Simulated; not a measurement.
# A Sn(100) slab cut from the Fd-3m phase: a line through an energy map

Aim: follow the energy of a Sn(100) slab cut from the Fd-3m phase (14 atoms in the cell) along one coordinate, height of Sn10 above its place in the flat dimer, with the other held at height of Sn9 above its place in the flat dimer = −0.771 Å.

Program: an electronic-structure code. Level of theory: DFT PBEsol, scalar-relativistic, plane waves, PAW. These are calculated values, not measurements.

3 further runs of the same task are left out: 3 set aside as unsound or not needed.

**1. The starting structure**

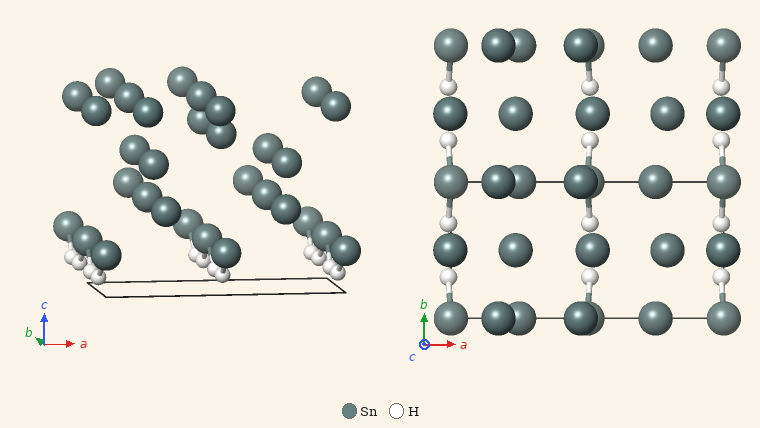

Start, viewed from the side (left, normal up) and from above (right); tin teal, hydrogen white; 1×2 surface cells, with atoms on the cell's edges repeated; the outline under the slab is one cell, and the vacuum is left out.

Structure file:

```cif
data_structure
_symmetry_space_group_name_H-M 'P 1'
_symmetry_Int_Tables_number 1
_cell_length_a 9.2512
_cell_length_b 4.6256
_cell_length_c 20.4077
_cell_angle_alpha 90.000
_cell_angle_beta 90.000
_cell_angle_gamma 90.000
_cell_volume 873.29
loop_
_atom_site_label
_atom_site_type_symbol
_atom_site_fract_x
_atom_site_fract_y
_atom_site_fract_z
_atom_site_occupancy
Sn1 Sn 0.50000 0.00000 0.24580 1
Sn2 Sn 0.00000 0.00000 0.24580 1
Sn3 Sn 0.75000 0.00000 0.32593 1
Sn4 Sn 0.25000 0.00000 0.32593 1
Sn5 Sn 0.79347 0.50000 0.39947 1
Sn6 Sn 0.23717 0.50000 0.40125 1
Sn7 Sn 0.99774 0.50000 0.50426 1
Sn8 Sn 0.51963 0.50000 0.45655 1
Sn9 Sn 0.17409 0.00000 0.51376 1
Sn10 Sn 0.47594 0.00000 0.51376 1
H1 H 0.50921 0.30353 0.19621 1
H2 H 0.50921 0.69647 0.19621 1
H3 H 0.99079 0.69647 0.19621 1
H4 H 0.99079 0.30353 0.19621 1
```

This is the geometry of the first run shown, built on a cell relaxed beforehand with the same method.

**2. Plan of the line**

Atoms count from 1 in the order of the input.

Two atoms of the surface dimers are held at set heights.

The axes are (1) height of Sn9 above its place in the flat dimer: 7 values from −0.771 to 0.746 Å; (2) height of Sn10 above its place in the flat dimer: 7 values from −0.771 to 0.746 Å.

Relaxed at each point: all atoms of the upper layers, but for the two heights. Points are written as (first, second).

**3. Point (−0.771 Å, −0.771 Å)**

input.yaml

```yaml
crystal:
  lattice:
    - [9.2511606991, 0.0, 0.0]
    - [0.0, 4.6255803495, 0.0]
    - [0.0, 0.0, 20.4076949379]
  atoms:
    - { symbol: Sn, position: [0.5, 0.0, 0.2457963278] }
    - { symbol: Sn, position: [0.0, 0.0, 0.2457963278] }
    - { symbol: Sn, position: [0.75, 0.0, 0.3259322579] }
    - { symbol: Sn, position: [0.25, 0.0, 0.3259322579] }
    - { symbol: Sn, position: [0.7934732408, 0.5, 0.3994658146] }
    - { symbol: Sn, position: [0.2371670495, 0.5, 0.4012462618] }
    - { symbol: Sn, position: [-0.0022643251, 0.5, 0.5042576318] }
    - { symbol: Sn, position: [0.5196344096, 0.5, 0.4565472514] }
    - { symbol: Sn, position: [0.1740851528, 0.0, 0.5137577366] }
    - { symbol: Sn, position: [0.4759380483, 0.0, 0.5137577366] }
    - { symbol: H, position: [0.5092148627, 0.3035343313, 0.1962100729] }
    - { symbol: H, position: [0.5092148627, -0.3035343313, 0.1962100729] }
    - { symbol: H, position: [-0.0092148627, -0.3035343313, 0.1962100729] }
    - { symbol: H, position: [-0.0092148627, 0.3035343313, 0.1962100729] }
basis:
  ecutwfc: 420
kpoints:
  mp_grid: { grid: [3, 6, 1] }
hamiltonian:
  xc: pbesol
scf:
  occupations: { method: gaussian, width: 0.05 }
output:
  forces: true
  eigenvalues: true
relax:
  adjacent_minimum: "off"
  f_tol: 0.03
  max_steps: 30
  constraints: [{ sites: [0, 1, 2, 3, 10, 11, 12, 13] }, { sites: [8, 9], fix: z }]
efield:
  axis: 3
  dipole_correction: true
  ramp_width: 0.04
```

Launch:

```console
$ dft run input.yaml --threads 4 --pin off --max-ram 12288MiB --backend cpu --events-out ev --progress --plain --runs-dir out
```

The log of the run:

```text
Warning: RAYON_NUM_THREADS=4 ignored (pool sized by the plan → 4); use --threads N
Engine: dft, aarch64-unknown-linux-gnu
Pseudopotentials: kind: paw
Pseudopotential: Sn, paw, valence charge 14, recommended cutoff 420 eV (normal), Sn.paw
Pseudopotential: H, paw, valence charge 1, recommended cutoff 420 eV (normal), H.paw
Functional definition: PBEsol
  exchange = pbesol_x
  correlation = pbesol_c
Crystal: 14 atoms, lattice volume = 873.286 Å³
Basis set: ecut = 420 eV, 17101 PW (Γ), exchange–correlation on 128×64×288 points (8 copies of the dense FFT grid, shifted against one another)
Bands: 87, of which v1, the nominal top of the filled ones, is band 72 counted from 1 (71 counted from 0)
Symmetry: 2 space group operations
Space group: Pm (ITA 6), of the structure as read, at distance tolerance 9.6e-5 Å
k-points: 8 of 18 (time reversal used)
Non-local potential: Sn, projectors of the file, l = 0: 2, l = 1: 2, l = 2: 2, l = 3: 2
Non-local potential: H, projectors of the file, l = 0: 2, l = 1: 1
PAW form: soft (Blöchl's): semilocal exchange-correlation on the pseudo side does not see the compensation charge
PAW frozen core: Sn, regenerated for the run's functional, and the local potential with it (the file was generated under x = pbe(κ = 0.804, μ = 0.2195149727645171), c = pbe(β = 0.06672455060314922))
PAW one-centre angular grid: Sn, 590 points (default); XC on 64 Gauss nodes
PAW one-centre angular grid: H, 110 points (default); XC on 64 Gauss nodes
Initial density: superposition of atomic densities (neutral atoms: chi_scale 0, normalization atom), corrected by the library's trained network
Initial wavefunctions: pseudopotential atomic-orbital guess
Functional: x = pbesol(κ = 0.804, μ = 0.12345679012345678), c = pbesol(β = 0.046)
SCF iter   1: F=—  HF=-59555.597865 eV  |F-HF|=—  |Δ(HF+E_count)|=         —  Δρ=2.97e-3  dr2=3.38e-1  ethr=1.77e-3  p=0.069 e·Å  D=1.43e-2 V/Å  ΔV_dip=-0.29 eV  dr2_dipole=5.00e-2  V_vac-E_F(+/−)=4.03/4.32 eV  ⟨swp⟩=8.1  Hψ=2944  notcnv=0  defer=19
efield: sawtooth ramp at fractional position 0.8350 (placed from the atoms, in the widest stretch of the axis that holds none; the zero of the levels goes with the place), width 0.0400; the density the first Hamiltonian is built on has a dipole p = 0.069 e·Å; the dipole correction subtracts the counter field D = 1.43e-2 V/Å, which shifts the + side's vacuum level by -0.29 eV against the − side's; the planar-averaged density in the ramp window peaks in size at 2.6e-5 e/Å³
preconditioner: auto → LDOS  [insulator: Δε(μ)=0.060 eV  Ē_g=18.844 eV  σ=0.050 eV  W_gap=0.60  n_scr=130 (ndim 8)  ℏωp=15.1 eV  f_vac=0.566  D(μ)=7.70/eV (n_scr^D=22)  ε∞_Penn≈1.6  β→1.0]
SCF iter   2: F=—  HF=-59555.562771 eV  |F-HF|=—  |Δ(HF+E_count)|=   3.51e-2  Δρ=1.68e-3  dr2=4.32e-2  ethr=2.35e-4  p=0.061 e·Å  D=1.27e-2 V/Å  ΔV_dip=-0.26 eV  dr2_dipole=5.45e-4  V_vac-E_F(+/−)=3.93/4.19 eV  ⟨swp⟩=3.8  Hψ=1476  notcnv=0  defer=63
SCF iter   3: F=—  HF=-59555.553912 eV  |F-HF|=—  |Δ(HF+E_count)|=   8.86e-3  Δρ=8.04e-4  dr2=2.24e-2  ethr=3.00e-5  p=0.072 e·Å  D=1.50e-2 V/Å  ΔV_dip=-0.31 eV  dr2_dipole=4.84e-3  V_vac-E_F(+/−)=3.91/4.22 eV  ⟨swp⟩=2.0  Hψ=1266  notcnv=0  defer=63
SCF iter   4: F=—  HF=-59555.551296 eV  |F-HF|=—  |Δ(HF+E_count)|=   2.62e-3  Δρ=3.88e-4  dr2=7.54e-3  ethr=1.56e-5  p=0.081 e·Å  D=1.68e-2 V/Å  ΔV_dip=-0.34 eV  dr2_dipole=1.41e-3  V_vac-E_F(+/−)=3.89/4.24 eV  ⟨swp⟩=2.0  Hψ=984  notcnv=0  defer=63
SCF iter   5: F=—  HF=-59555.550396 eV  |F-HF|=—  |Δ(HF+E_count)|=   9.00e-4  Δρ=1.76e-4  dr2=1.27e-3  ethr=5.24e-6  p=0.087 e·Å  D=1.79e-2 V/Å  ΔV_dip=-0.37 eV  dr2_dipole=2.32e-4  V_vac-E_F(+/−)=3.87/4.24 eV  ⟨swp⟩=1.9  Hψ=824  notcnv=0  defer=63
SCF iter   6: F=—  HF=-59555.550239 eV  |F-HF|=—  |Δ(HF+E_count)|=   1.57e-4  Δρ=7.40e-5  dr2=1.78e-4  ethr=8.84e-7  p=0.090 e·Å  D=1.87e-2 V/Å  ΔV_dip=-0.38 eV  dr2_dipole=1.59e-5  V_vac-E_F(+/−)=3.86/4.25 eV  ⟨swp⟩=2.2  Hψ=915  notcnv=0  defer=63
SCF iter   7: F=-59555.550219 eV  HF=-59555.550227 eV  |F-HF|=7.86e-6  |Δ(HF+E_count)|=   1.23e-5  Δρ=2.60e-5  dr2=1.53e-5  ethr=1.56e-8  p=0.092 e·Å  D=1.90e-2 V/Å  ΔV_dip=-0.39 eV  dr2_dipole=1.21e-6  V_vac-E_F(+/−)=3.86/4.25 eV  ⟨swp⟩=16.1  Hψ=4103  notcnv=0
SCF 1 converged in 7 iterations: F = -59555.550219 eV  dr2 = 1.53e-5
relax step   1: F+E_penalty+E_count = -59555.55021890 eV  Δ(F+E_penalty+E_count) = +0.000e0 eV  max|allowed force component| = 9.241e-1 eV/Å  Δτ_max = 0.0000 Å  (7 SCF iters, dr2 threshold 2.25e-5 eV, accepted)
[... from here on, the SCF cycles and remarks between the steps are left out ...]
relax step   2: F+E_penalty+E_count = -59555.64815894 eV  Δ(F+E_penalty+E_count) = -9.794e-2 eV  max|allowed force component| = 3.928e-1 eV/Å  Δτ_max = 0.1958 Å  (6 SCF iters, dr2 threshold 5.34e-5 eV, accepted)
relax step   3: F+E_penalty+E_count = -59555.66386157 eV  Δ(F+E_penalty+E_count) = -1.570e-2 eV  max|allowed force component| = 1.826e-1 eV/Å  Δτ_max = 0.2000 Å  (6 SCF iters, dr2 threshold 9.65e-6 eV, accepted)
relax step   4: F+E_penalty+E_count = -59555.67858541 eV  Δ(F+E_penalty+E_count) = -1.472e-2 eV  max|allowed force component| = 7.376e-2 eV/Å  Δτ_max = 0.0954 Å  (7 SCF iters, dr2 threshold 6.03e-6 eV, accepted)
relax step   5: F+E_penalty+E_count = -59555.69088883 eV  Δ(F+E_penalty+E_count) = -1.230e-2 eV  max|allowed force component| = 6.158e-2 eV/Å  Δτ_max = 0.1904 Å  (9 SCF iters, accepted)
relax step   6: F+E_penalty+E_count = -59555.69225539 eV  Δ(F+E_penalty+E_count) = -1.367e-3 eV  max|allowed force component| = 6.318e-2 eV/Å  Δτ_max = 0.1017 Å  (8 SCF iters, accepted)
relax step   7: F+E_penalty+E_count = -59555.69232873 eV  Δ(F+E_penalty+E_count) = -7.334e-5 eV  max|allowed force component| = 4.647e-2 eV/Å  Δτ_max = 0.0477 Å  (6 SCF iters, dr2 threshold 2.78e-6 eV, accepted)
relax step   8: F+E_penalty+E_count = -59555.69325704 eV  Δ(F+E_penalty+E_count) = -9.283e-4 eV  max|allowed force component| = 3.407e-3 eV/Å  Δτ_max = 0.0233 Å  (6 SCF iters, dr2 threshold 1.17e-6 eV, accepted)
relax step   9: F+E_penalty+E_count = -59555.69325718 eV  Δ(F+E_penalty+E_count) = -1.401e-7 eV  max|allowed force component| = 3.401e-3 eV/Å  Δτ_max = 0.0000 Å  (2 SCF iters, accepted)
SCF converged after 2 iterations
Free energy (F): -59555.693257 eV
Harris-Foulkes:  -59555.693257 eV  (|F-HF|=7.52e-8)
Internal energy: -59555.687304 eV  (E = F + TS)
E sigma→0 (E₀):  -59555.690280 eV
Entropy (-TS):   -0.005953 eV (-0.425 meV/atom)
Fermi energy:    0.597942 eV
Dipole field:    D = 0.022725 V/Å  (p = 0.109673 e·Å, saw-weighted, corrected)
Work function:   Φ+ = 3.8939 eV   Φ− = 4.3576 eV
Levels:          The Fermi level and band energies are counted from a zero that moves with the ramp; work functions are not
--- Per-component energies (eV) ---
  E_band       = -2269.283893
  E_kinetic    = 1926.210790
  E_local      = -72006.272549  (includes V_loc(G=0)·N_el)
  E_nonlocal   = -297.295739
  E_hartree    = 36340.514030
  E_xc         = -3821.488016
  E_vxc        = -1007.520295  (∫ρ·V_xc dr)
  E_paw        = -40661.147442  (= ΣΔE_a)
  E_vpaw       = -3563.289359  (= ΣTr[D̂ρ^β])
  E_aug_tail   = -0.004361  (compensation charges beyond the density's cutoff)
  E_efield     = 0.001246  (sawtooth field / dipole correction)
  E_vefield    = -2.141778  (∫n·V_field dr)
  E_ewald      = 18960.946340
  E_core_change = 2.848398  (= ΣΔE_core)
  E_smearing   = -0.005953  (= −TS)
  E_closure    = 0.000000  (closes the sum)
  Σ components = -59555.693257   (vs F -59555.693257, Δ=0.00e0)
--- Forces (eV/Å), atoms counted from 1 ---
  atom   1  Sn    -0.06001512     0.00000000     0.17861982
  atom   2  Sn    -0.16377331     0.00000000    -0.11568041
  atom   3  Sn     0.46274341     0.00000000    -0.24028472
  atom   4  Sn    -0.46330921     0.00000000    -0.58092426
  atom   5  Sn    -0.00248492     0.00000000    -0.00156800
  atom   6  Sn     0.00230714     0.00000000    -0.00140259
  atom   7  Sn    -0.00044236     0.00000000     0.00066287
  atom   8  Sn     0.00120323     0.00000000    -0.00340100
  atom   9  Sn    -0.00138390     0.00000000    -0.02160862
  atom  10  Sn    -0.00024392     0.00000000     0.85558170
  atom  11  H     -0.00632391     0.04245631     0.03425017
  atom  12  H     -0.00632391    -0.04245631     0.03425017
  atom  13  H      0.11902096    -0.02058624    -0.06928152
  atom  14  H      0.11902096     0.02058624    -0.06928152
  max |Σ_I F_I| component: 6.79e-5 eV/Å
--- Band table (eV; the first three rows and the last of 8) ---
  k-point 0: bands = ["-21.3366", "-21.3015", "-21.2797", "-21.2667", "-21.2319", "-21.1724", "-21.1562", "-21.1554", "-21.1290", "-21.1272", "-21.0926", "-21.0826", "-21.0778", "-21.0578", "-21.0541", "-21.0515", "-21.0344", "-21.0182", "-21.0057", "-20.9848", "-20.9605", "-20.9499", "-20.9439", "-20.9207", "-20.9185", "-20.9035", "-20.8810", "-20.8690", "-20.8385", "-20.8262", "-20.8239", "-20.7829", "-20.7785", "-20.7595", "-20.7580", "-20.7434", "-20.7289", "-20.7077", "-20.6875", "-20.6762", "-20.6695", "-20.6338", "-20.6190", "-20.5905", "-20.5253", "-20.4657", "-20.4294", "-20.3852", "-20.3666", "-20.3640", "-10.1155", "-9.0443", "-8.5769", "-8.3234", "-7.8614", "-7.2073", "-5.8379", "-4.8278", "-4.3111", "-3.6720", "-2.6913", "-2.3432", "-1.9265", "-1.7946", "-1.6236", "-1.5243", "-0.9041", "-0.7875", "-0.5727", "-0.4563", "-0.1789", "-0.0976", "0.1826", "1.0630", "1.1377", "1.2696", "1.5589", "2.1130", "2.1641", "3.1017", "3.2027", "3.3368", "3.6726", "4.0005", "4.0899", "4.2521", "4.4386"]
[... 3 lines left out ...]
--- Relaxed structure (9 steps of the walk, 9 accepted, 0 SCFs on fresh bases) ---
  F+E_penalty+E_count = -59555.69325718 eV   max|allowed force component| = 3.401e-3 eV/Å
  atoms:
    - { symbol: Sn, position: [0.49999999999999994, 0.0, 0.24579632780000002] }
    - { symbol: Sn, position: [0.0, 0.0, 0.24579632780000002] }
    - { symbol: Sn, position: [0.75, 0.0, 0.3259322579] }
    - { symbol: Sn, position: [0.24999999999999997, 0.0, 0.3259322579] }
    - { symbol: Sn, position: [0.839330590186642, 0.49999999999999994, 0.39300929966704023] }
    - { symbol: Sn, position: [0.252671722557954, 0.49999999999999994, 0.40452017993652856] }
    - { symbol: Sn, position: [0.00818652552290121, 0.49999999999999994, 0.5114425615317831] }
    - { symbol: Sn, position: [0.5534429798046007, 0.49999999999999994, 0.4455166022668959] }
    - { symbol: Sn, position: [0.1917487772460184, 0.0, 0.5137577366] }
    - { symbol: Sn, position: [0.49785507382642846, 0.0, 0.5137577366] }
    - { symbol: H, position: [0.5092148627, 0.3035343313, 0.1962100729] }
    - { symbol: H, position: [0.5092148627, -0.3035343313, 0.1962100729] }
    - { symbol: H, position: [-0.0092148627, -0.3035343313, 0.1962100729] }
    - { symbol: H, position: [-0.0092148627, 0.3035343313, 0.1962100729] }
```

Run time: 3 min. Hardware: 4 threads of Arm Neoverse V1, shared host; peak memory 1.9 GiB.

Step by step:

```
step  energy from step 1 (eV/cell)  largest force component (eV/Å)
   1                        0.0000                          0.9241
   2                       -0.0979                          0.3928
   3                       -0.1136                          0.1826
   4                       -0.1284                          0.0738
   5                       -0.1407                          0.0616
   6                       -0.1420                          0.0632
   7                       -0.1421                          0.0465
   8                       -0.1430                          0.0034
   9                       -0.1430                          0.0034
```

Step 1 is the start.

A dipole layer in the vacuum cancels the field that periodic copies would set up if the slab's two faces differ.

Atoms 1, 2, 3, 4, 11, 12, 13, 14, counted from 1, stay fixed.

From the log: work function 3.89 eV (top face), 4.36 eV (bottom face); dipole along +c 0.110 e·Å per cell.

**4. Point (−0.771 Å, −0.522 Å)**

Edit input.yaml of step 3 so:

```diff
@@ -10,8 +10,8 @@
     - { symbol: Sn, position: [0.25, 0.0, 0.3259322579] }
-    - { symbol: Sn, position: [0.7934732408, 0.5, 0.3994658146] }
-    - { symbol: Sn, position: [0.2371670495, 0.5, 0.4012462618] }
-    - { symbol: Sn, position: [-0.0022643251, 0.5, 0.5042576318] }
-    - { symbol: Sn, position: [0.5196344096, 0.5, 0.4565472514] }
-    - { symbol: Sn, position: [0.1740851528, 0.0, 0.5137577366] }
-    - { symbol: Sn, position: [0.4759380483, 0.0, 0.5137577366] }
+    - { symbol: Sn, position: [0.7679384123, 0.5, 0.4018294861] }
+    - { symbol: Sn, position: [0.2363830713, 0.5, 0.3994319793] }
+    - { symbol: Sn, position: [-0.005274893, 0.5, 0.4969827601] }
+    - { symbol: Sn, position: [0.5023547815, 0.5, 0.4658985154] }
+    - { symbol: Sn, position: [0.1662851791, 0.0, 0.5137577366] }
+    - { symbol: Sn, position: [0.4643464741, 0.0, 0.5259590166] }
     - { symbol: H, position: [0.5092148627, 0.3035343313, 0.1962100729] }
```

Launch:

```console
$ dft run input.yaml --threads 4 --pin off --max-ram 12288MiB --backend cpu --events-out ev --progress --plain --runs-dir out
```

The log of the run:

```text
[... 82 lines left out ...]
SCF 5 converged in 9 iterations: F = -59555.925191 eV  dr2 = 2.62e-8
relax step   5: F+E_penalty+E_count = -59555.92519113 eV  Δ(F+E_penalty+E_count) = -7.220e-4 eV  max|allowed force component| = 1.354e-2 eV/Å  Δτ_max = 0.0382 Å  (9 SCF iters, accepted)
SCF converged after 9 iterations
Free energy (F): -59555.925191 eV
Harris-Foulkes:  -59555.925191 eV  (|F-HF|=2.07e-8)
Internal energy: -59555.915631 eV  (E = F + TS)
E sigma→0 (E₀):  -59555.920411 eV
Entropy (-TS):   -0.009561 eV (-0.683 meV/atom)
Fermi energy:    0.635854 eV
Dipole field:    D = 0.017449 V/Å  (p = 0.084209 e·Å, saw-weighted, corrected)
Work function:   Φ+ = 3.9331 eV   Φ− = 4.2892 eV
Levels:          The Fermi level and band energies are counted from a zero that moves with the ramp; work functions are not
--- Per-component energies (eV) ---
  E_band       = -2272.285867
  E_kinetic    = 1928.263754
  E_local      = -71366.221556  (includes V_loc(G=0)·N_el)
  E_nonlocal   = -296.722027
  E_hartree    = 36019.298792
  E_xc         = -3821.604108
  E_vxc        = -1007.901311  (∫ρ·V_xc dr)
  E_paw        = -40663.340302  (= ΣΔE_a)
  E_vpaw       = -3566.881164  (= ΣTr[D̂ρ^β])
  E_aug_tail   = -0.004367  (compensation charges beyond the density's cutoff)
  E_efield     = 0.000735  (sawtooth field / dipole correction)
  E_vefield    = -1.427988  (∫n·V_field dr)
  E_ewald      = 18641.565052
  E_core_change = 2.848398  (= ΣΔE_core)
  E_smearing   = -0.009561  (= −TS)
  E_closure    = 0.000000  (closes the sum)
  Σ components = -59555.925191   (vs F -59555.925191, Δ=0.00e0)
--- Forces (eV/Å), atoms counted from 1 ---
  atom   1  Sn     0.05379109     0.00000000     0.19937121
  atom   2  Sn    -0.16166494     0.00000000    -0.00835965
  atom   3  Sn     0.45585283     0.00000000    -0.41498806
  atom   4  Sn    -0.43811656     0.00000000    -0.70964305
  atom   5  Sn    -0.00470076     0.00000000    -0.01353788
  atom   6  Sn     0.00872025     0.00000000    -0.00385716
  atom   7  Sn    -0.00865905     0.00000000     0.00795167
  atom   8  Sn    -0.00796332     0.00000000    -0.00393719
  atom   9  Sn     0.00557256     0.00000000    -0.06917335
  atom  10  Sn     0.00637787     0.00000000     1.05410811
  atom  11  H     -0.03712958     0.02959392     0.02559495
  atom  12  H     -0.03712958    -0.02959392     0.02559495
  atom  13  H      0.08251370     0.00307423    -0.04455716
  atom  14  H      0.08251370    -0.00307423    -0.04455716
  max |Σ_I F_I| component: 2.18e-5 eV/Å
--- Band table (eV; the first three rows and the last of 8) ---
  k-point 0: bands = ["-21.4053", "-21.3794", "-21.3472", "-21.3313", "-21.2854", "-21.2347", "-21.1835", "-21.1670", "-21.1616", "-21.1567", "-21.1387", "-21.1097", "-21.0811", "-21.0765", "-21.0577", "-21.0489", "-21.0381", "-21.0207", "-21.0084", "-20.9910", "-20.9811", "-20.9732", "-20.9565", "-20.9276", "-20.9054", "-20.9027", "-20.8905", "-20.8743", "-20.8356", "-20.8279", "-20.8156", "-20.7798", "-20.7748", "-20.7643", "-20.7561", "-20.7380", "-20.7197", "-20.6991", "-20.6866", "-20.6734", "-20.6381", "-20.5842", "-20.5818", "-20.5588", "-20.5132", "-20.4863", "-20.4761", "-20.4358", "-20.4139", "-20.4070", "-10.1711", "-9.0750", "-8.6482", "-8.3552", "-7.8749", "-7.3194", "-5.8658", "-4.9255", "-4.0511", "-3.7876", "-2.7238", "-2.3565", "-1.9501", "-1.8296", "-1.6625", "-1.5625", "-0.9519", "-0.9187", "-0.6099", "-0.5390", "-0.2285", "-0.1173", "0.5236", "1.0011", "1.0247", "1.4247", "1.5138", "2.0556", "2.2808", "3.0426", "3.2742", "3.3808", "3.5899", "3.8741", "4.0990", "4.2814", "4.5313"]
[... 3 lines left out ...]
--- Relaxed structure (5 steps of the walk, 5 accepted, 0 SCFs on fresh bases) ---
  F+E_penalty+E_count = -59555.92519113 eV   max|allowed force component| = 1.354e-2 eV/Å
  atoms:
    - { symbol: Sn, position: [0.49999999999999994, 0.0, 0.24579632780000002] }
    - { symbol: Sn, position: [0.0, 0.0, 0.24579632780000002] }
    - { symbol: Sn, position: [0.75, 0.0, 0.3259322579] }
    - { symbol: Sn, position: [0.24999999999999997, 0.0, 0.3259322579] }
    - { symbol: Sn, position: [0.7934732408176751, 0.49999999999999994, 0.3994658145930496] }
    - { symbol: Sn, position: [0.2371670494592866, 0.49999999999999994, 0.4012462618176098] }
    - { symbol: Sn, position: [-0.0022643251469818917, 0.49999999999999994, 0.5042576317971786] }
    - { symbol: Sn, position: [0.5196344096087178, 0.49999999999999994, 0.4565472513602631] }
    - { symbol: Sn, position: [0.1740851527722491, 0.0, 0.5137577366] }
    - { symbol: Sn, position: [0.4759380483041026, 0.0, 0.5259590166] }
    - { symbol: H, position: [0.5092148627, 0.3035343313, 0.1962100729] }
    - { symbol: H, position: [0.5092148627, -0.3035343313, 0.1962100729] }
    - { symbol: H, position: [-0.0092148627, -0.3035343313, 0.1962100729] }
    - { symbol: H, position: [-0.0092148627, 0.3035343313, 0.1962100729] }
```

Run time: 1.8 min. Hardware: 4 threads of Arm Neoverse V1, shared host; peak memory 1.8 GiB.

Over 5 steps the energy fell by 0.115 eV, and no atom moved more than 0.25 Å.

From the log: work function 3.93 eV (top face), 4.29 eV (bottom face); dipole along +c 0.084 e·Å per cell.

(Part 1 of 4 ends here.)
